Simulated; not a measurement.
# Relaxation around Al on the Si site in SiC

Al on the Si site in SiC, a crystal with space group P6₃mc: neutral, in a supercell of 108 atoms whose total spin moment was set to 1 μB. The atoms were relaxed with r²SCAN.

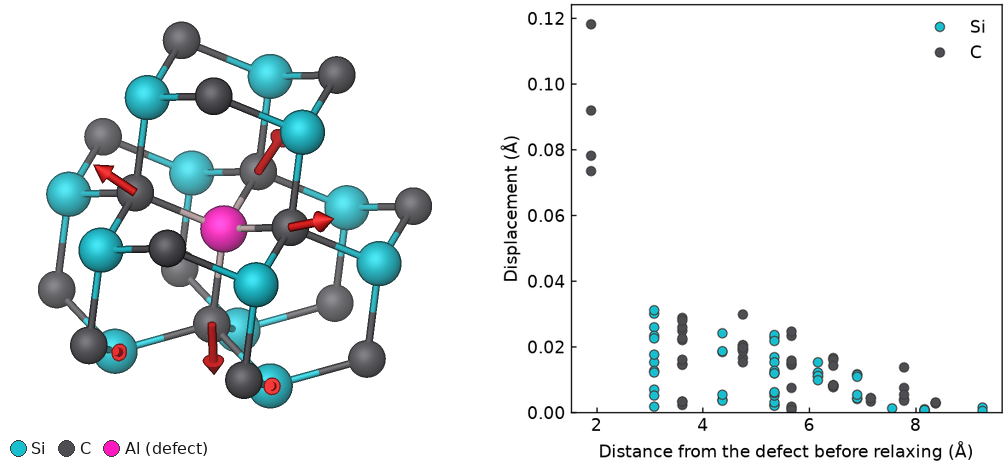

Left: the surroundings of the defect before relaxing, with arrows 13 times as long as the displacements. Right: how far each other atom moves.

The nearest neighbours of the Al atom are four C. Their distance from it grows from 1.89 to 1.98 Å on average. The largest displacement of another atom is 0.12 Å; beyond 4.6 Å, half the shortest distance between a defect and its periodic image, no atom moves by more than 0.03 Å.

Run time: 10 min on 4 threads of Arm Neoverse V1, shared host (relaxation of atoms, r2SCAN, spin-polarised, AlSi53C54, 108 atoms, k-mesh 1×1×1, cutoff 500 eV).
